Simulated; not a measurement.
# Structure of Na₃Bi

Na₃Bi in the hexagonal space group P6₃/mmc, with a = 5.286 Å and c = 9.371 Å. Cell and atoms were relaxed with PBEsol with D3(BJ) dispersion.

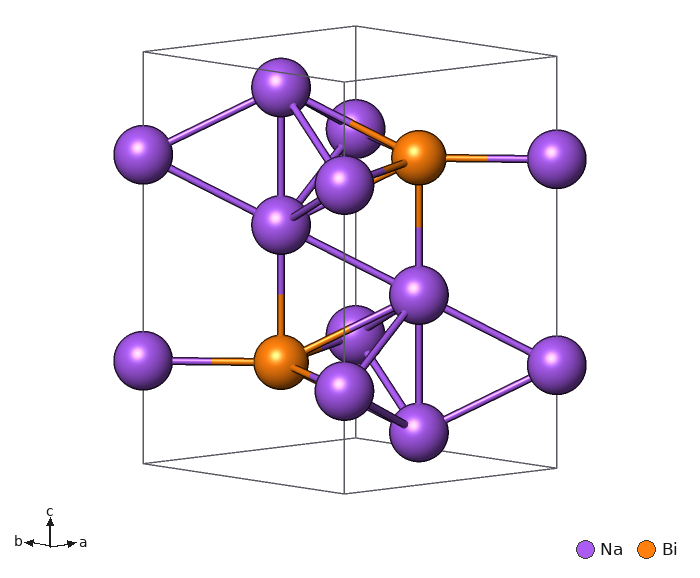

The frame is the conventional cell.

Of the 6 Na atoms in the cell, 2 have six Na and three Bi neighbours, three at 3.05 Å and six at 3.43 Å. The other 4 have seven Na and four Bi neighbours, two at 3.12–3.13 Å and nine at 3.43 Å. Around each Bi lie 11 Na, five at 3.05–3.12 Å and six at 3.43 Å.

The conventional cell holds 2 formula units in 226.8 Å³, which makes a density of 4.07 g/cm³.

The run (cell relaxation, PBEsol+D3(BJ), Na3Bi, 8 atoms, k-mesh 6×6×4, cutoff 420 eV) took 39 s on 4 threads of Arm Neoverse N1, shared host.
